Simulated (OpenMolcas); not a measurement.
# Nb³⁺ among point charges: CASSCF levels and susceptibility

Aim: the splitting of the states of Nb³⁺ in the field of 5 point charges, its lowest levels with spin-orbit coupling and its magnetic susceptibility.

The numbers are computed with OpenMolcas 26.06 (state-averaged CASSCF, spin-orbit coupling by RASSI with atomic mean-field integrals), except any that are marked as measured or tabulated.

1 further run of the same task is left out (it didn't finish).

## Step 1: The system

| Property | Result |
| --- | --- |
| Species | Nb³⁺ (niobium, Z = 41, 38 electrons) |
| Basis | ANO-RCC-VDZP [6s5p3d1f], 43 functions |
| Scalar Hamiltonian | DKH2, point nucleus |
| Inactive shells | 1s 2s 2p 3s 3p 3d 4s 4p |
| Active space | 2 electrons in 5 orbitals (4d) |
| Some configurations of this space | 4d2 |
| Orbitals | optimised for each spin and parity, averaged over all roots |

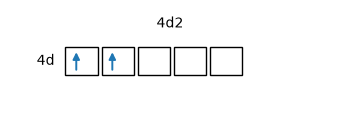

The shells outside the core, filled by Hund's rule for the drawing.

The ion sits among 5 point charges of -2 e arranged as a square pyramid (C4v), 1.9 Å from the ion, with the axial distance 1.634 Å. The active orbitals were held to one l.

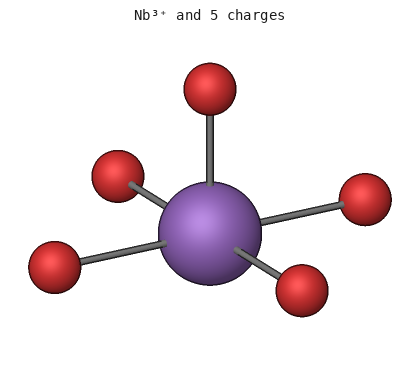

The ion and the point charges (red).

Each step is its own input file, run in one work folder so that later steps find the files of earlier ones. Labels, J, g values, rates, χT and fits are worked out afterwards by a script from the matrices that RASSI stores.

## Step 2: One- and two-electron integrals

Contents of a.inp:

```
&GATEWAY
Coord
1

Nb 0.0 0.0 0.0
Basis=ANO-RCC-VDZP
Group=NoSym
NoMove
AngMom=0.0 0.0 0.0
AMFI
XField
5 Angstrom 0
1.900000 0.000000 0.000000 -2.000000
0.000000 1.900000 0.000000 -2.000000
-1.900000 0.000000 0.000000 -2.000000
0.000000 -1.900000 0.000000 -2.000000
0.000000 0.000000 1.634000 -2.000000
&SEWARD
```

Run with:

```sh
$ OMP_NUM_THREADS=1 MOLCAS_MEM=1689 MOLCAS_PROJECT=a pymolcas a.inp > a.log
```

The program printed:

```text
Basis set label: NB.ANO-RCC...6S5P3D1F.

      Electronic valence basis set:
      ------------------
      Associated Effective Charge  41.000000 au
      Associated Actual Charge     41.000000 au
      Nuclear Model: Point charge

      Shell  nPrim  nBasis  Cartesian Spherical Contaminant
         s      21       6        X
         p      18       5        X
         d      13       3                 X
         f       6       1                 X
                  Relativistic Douglas-Kroll-Hess integrals:
                    - DKH order of Hamiltonian: 2
                    - DKH order of Properties : 0
                  Atomic mean-field integrals
```

## Step 3: Reference wave functions, triplets, 10 roots

Contents of a.inp:

```
&RASSCF
FileOrb=start.orb
Symmetry=1
Spin=3
nActEl=2 0 0
Inactive=18
Ras2=5
CIRoot=10 10 1
SDav=10
CIMx=300
Iter=120 100
PrWF=0.3
OrbListing=Nothing
MaxOrb=0
SupSym
1
15 10 11 12 13 14 19 20 21 22 23 32 33 34 35 36
>>> COPY $Project.JobIph JOB001
```

Run with:

```sh
$ OMP_NUM_THREADS=1 MOLCAS_MEM=1689 MOLCAS_PROJECT=a pymolcas a.inp > a.log
```

start.orb holds the contracted functions of the basis, ordered by shell, or the orbitals of the step before.

The program printed, shortened:

```text
[...]
      Number of active orbitals                  5
[...]
      Spin quantum number                      1.0
[...]
      Active orbitals                            5
[...]
      Number of CSFs                            10
      Number of root(s) required                10
[...]
      Convergence after  9 iterations
[...]
      Natural orbitals and occupation numbers for root  1
      sym 1:   0.006481   0.993519  -0.000000   0.993519   0.006481
      Natural orbitals and occupation numbers for root  2
      sym 1:   0.986990   0.013010   0.013010   0.986990   0.000000
      Natural orbitals and occupation numbers for root  3
      sym 1:   0.986990   0.986990   0.013010   0.013010  -0.000000
::    RASSCF root number  1 Total energy:  -3823.98999541
::    RASSCF root number  2 Total energy:  -3823.95597497
::    RASSCF root number  3 Total energy:  -3823.95597497
[...]
::    RASSCF root number  7 Total energy:  -3823.84035918
::    RASSCF root number  8 Total energy:  -3823.84035918
::    RASSCF root number  9 Total energy:  -3823.78000132
::    RASSCF root number 10 Total energy:  -3823.74437846
```

## Step 4: Reference wave functions, singlets, 15 roots

Contents of a.inp:

```
&RASSCF
FileOrb=start.orb
Symmetry=1
Spin=1
nActEl=2 0 0
Inactive=18
Ras2=5
CIRoot=15 15 1
SDav=15
CIMx=300
Iter=120 100
PrWF=0.3
OrbListing=Nothing
MaxOrb=0
SupSym
1
15 10 11 12 13 14 19 20 21 22 23 32 33 34 35 36
>>> COPY $Project.JobIph JOB002
```

The program printed, shortened:

```text
[...]
      Number of active orbitals                  5
[...]
      Spin quantum number                      0.0
[...]
      Active orbitals                            5
[...]
      Number of CSFs                            15
      Number of root(s) required                15
[...]
      Convergence after  7 iterations
[...]
      Natural orbitals and occupation numbers for root  1
      sym 1:   0.004418   0.995582  -0.000000   0.995582   0.004418
      Natural orbitals and occupation numbers for root  2
      sym 1:  -0.000000   0.998616   0.001384   0.998616   0.001384
      Natural orbitals and occupation numbers for root  3
      sym 1:   0.888914   0.209785   0.009239   0.888914   0.003147
::    RASSCF root number  1 Total energy:  -3823.95205025
::    RASSCF root number  2 Total energy:  -3823.95177907
::    RASSCF root number  3 Total energy:  -3823.92754949
[...]
::    RASSCF root number 12 Total energy:  -3823.75769311
::    RASSCF root number 13 Total energy:  -3823.70793646
::    RASSCF root number 14 Total energy:  -3823.68775638
::    RASSCF root number 15 Total energy:  -3823.60055460
```

## Step 5: State interaction with spin-orbit coupling

Contents of a.inp:

```
&RASSI
NrOfJobIphs=2 10 15
1 2 3 4 5 6 7 8 9 10
1 2 3 4 5 6 7 8 9 10 11 12 13 14 15
IphNames
JOB001
JOB002
EJob
SpinOrbit
DIPRint=1.0
SOCoupling=1000.0
Subsets=2
Property=9
'ANGMOM' 1 'ANGMOM' 2 'ANGMOM' 3 'MLTPL  1' 1 'MLTPL  1' 2 'MLTPL  1' 3
'AMFI' 1 'AMFI' 2 'AMFI' 3
SOProperty=3
'ANGMOM' 1 'ANGMOM' 2 'ANGMOM' 3
```

The program printed, shortened:

```text
SPIN-FREE ENERGIES:
  (Shifted by EMIN (a.u.) =      -3823.9899954122)
 SF State       Relative EMIN(au)   Rel lowest level(eV)    D:o, cm**(-1)      L_eff
     1             0.0000000000        0.0000000000              0.0000         2.7
     2             0.0340204431        0.9257434165           7466.6242         2.8
     3             0.0340204431        0.9257434165           7466.6242         2.8
    11             0.0379451592        1.0325403821           8327.9998         3.1
    12             0.0382163428        1.0399196646           8387.5177         3.1
    13             0.0624459244        1.6992401693          13705.2962         3.0
    14             0.0744050664        2.0246650000          16330.0245         3.0
    15             0.0744050664        2.0246650000          16330.0245         3.0
     4             0.1125037611        3.0613832983          24691.7215         2.5
     5             0.1125037611        3.0613832983          24691.7215         2.5
[...]
Eigenvalues of complex Hamiltonian:
   -----------------------------------
  (Shifted by EMIN (a.u.) =      -3823.9899954122)
 SO State       Relative EMIN(au)   Rel lowest level(eV)    D:o, cm**(-1)     J-value
     1            -0.0002517728        0.0000000000              0.0000         2.9
     2            -0.0001492202        0.0027905987             22.5077         2.8
     3            -0.0001492202        0.0027905987             22.5077         2.8
     4             0.0320694663        0.8795057212           7093.6920         2.0
     5             0.0324513792        0.8898981012           7177.5122         2.0
     6             0.0339535087        0.9307731274           7507.1916         2.3
     7             0.0339535087        0.9307731273           7507.1916         2.3
     8             0.0350938463        0.9618032958           7757.4667         2.1
     9             0.0351523273        0.9633946434           7770.3018         2.2
    10             0.0380704215        1.0428000323           8410.7495         2.4
    11             0.0387394442        1.0610050659           8557.5830         2.5
[...]
```

These steps took 4.8 s in all on 1 thread, shared host.

Spin-free states:

| state | degeneracy | E (cm-1) | free-ion L (%) |
| --- | --- | --- | --- |
| triplet | 1 | 0 | F (86) |
| triplet | 2 | 7467 | F (91) |
| singlet | 1 | 8328 | G (51) |
| singlet | 1 | 8388 | G (56) |
| singlet | 1 | 13705 | G (54) |
| singlet | 2 | 16330 | D (52) |
| triplet | 2 | 24692 | F (78) |
| triplet | 1 | 29104 | F (100) |
| singlet | 1 | 29975 | G (56) |
| singlet | 2 | 32507 | G (83) |
| triplet | 2 | 32841 | P (69) |
| singlet | 2 | 39544 | G (69) |
| singlet | 1 | 39959 | D (51) |
| triplet | 1 | 46088 | P (86) |
| singlet | 1 | 50984 | G (100) |
| triplet | 1 | 53907 | F (100) |
| singlet | 1 | 61905 | G (46) |
| singlet | 1 | 66334 | D (56) |
| singlet | 1 | 85472 | S (44) |

With spin-orbit coupling:

| E (cm-1) | Degeneracy | 2S+1 | g |
| --- | --- | --- | --- |
| 0.0 | 1 | 3 |  |
| 22.5 | 2 | 3 | 0.00 0.00 4.00 |
| 7094 | 1 | 3 |  |
| 7178 | 1 | 3 |  |
| 7507 | 2 | 3 | 0.00 0.00 2.31 |
| 7757 | 1 | 3 |  |
| 7770 | 1 | 3 |  |
| 8411 | 1 | 1 |  |
| 8558 | 1 | 1 |  |
| 13745 | 1 | 1 |  |
| 16348 | 2 | 1 | 0.00 0.00 1.37 |
| 24730 | 1 | 3 |  |
| 24742 | 1 | 3 |  |
| 24750 | 2 | 3 | 0.00 0.00 0.44 |
| 24765 | 1 | 3 |  |
| 24786 | 1 | 3 |  |
| 29163 | 2 | 3 | 0.00 0.00 3.79 |
| 29178 | 1 | 3 |  |
| 30000 | 1 | 1 |  |
| 32552 | 2 | 1 | 0.00 0.00 1.59 |
| 32870 | 1 | 3 |  |
| 32879 | 1 | 3 |  |
| 32930 | 2 | 3 | 0.00 0.00 0.05 |
| 32934 | 1 | 3 |  |

Principal g values are given for doublets only; a zero marks a field direction without first-order Zeeman splitting.

Powder χT (cm³ K/mol): 0.10 at 2 K, 0.26 at 5 K, 0.50 at 10 K, 0.73 at 20 K, 0.86 at 50 K, 0.89 at 100 K, 0.90 at 150 K, 0.91 at 200 K, 0.91 at 250 K, 0.92 at 300 K.

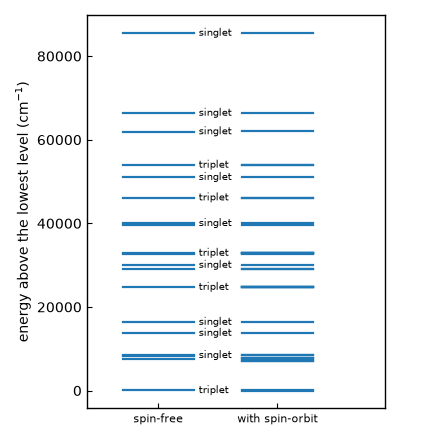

The states in the field without (left) and with (right) spin-orbit coupling.

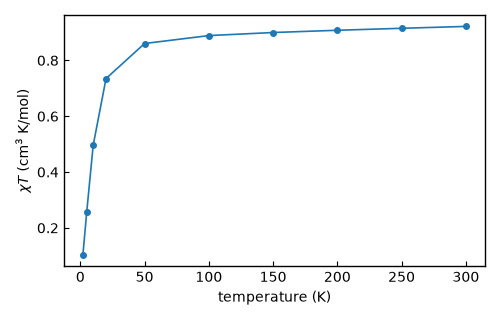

χT against temperature.

Orbitals of the lowest block (energies include the constant potential of the surroundings):

| shell | space | energy (hartree) | mean occupation | ⟨r²⟩ (bohr²) |
| --- | --- | --- | --- | --- |
| 1s | inactive | -699.6156 | 2.000 | 0.00172 |
| 2s | inactive | -99.1971 | 2.000 | 0.0292 |
| 2p | inactive | -88.2130 | 6.000 | 0.0231 |
| 3s | inactive | -16.3735 | 2.000 | 0.222 |
| 3p | inactive | -12.6717 | 6.000 | 0.228 |
| 3d | inactive | -6.6029 | 10.000 | 0.224 |
| 4s | inactive | -1.0113 | 2.000 | 1.53 |
| 4p | inactive | 0.1137 | 6.000 | 1.86 |
| 4d | RAS2 |  | 2.000 | 4.75 |

## Step 6: What came out

```
                                            quantity                                value
                                              method                               CASSCF
                              spin-free ground state  triplet, 1-fold in its orbital part
first state of the same spin within the active space                 triplet at 7470 cm⁻¹
                                        lowest level                               1-fold
                                          next level                            22.5 cm⁻¹
                                         χT at 300 K                       0.92 cm³ K/mol
                           effective moment at 300 K                              2.71 μB
```

In words: The spin-free ground state (triplet) comes to 86 % from free-ion F terms and keeps the highest spin of the shell. χT at 300 K is 0.92, against 1.00 cm³ K/mol for the spin alone, so spin-orbit coupling lowers it. The field of point charges can differ much from that of real complexes. Point charges carry no covalency, so the field is a model and not that of real ligands.
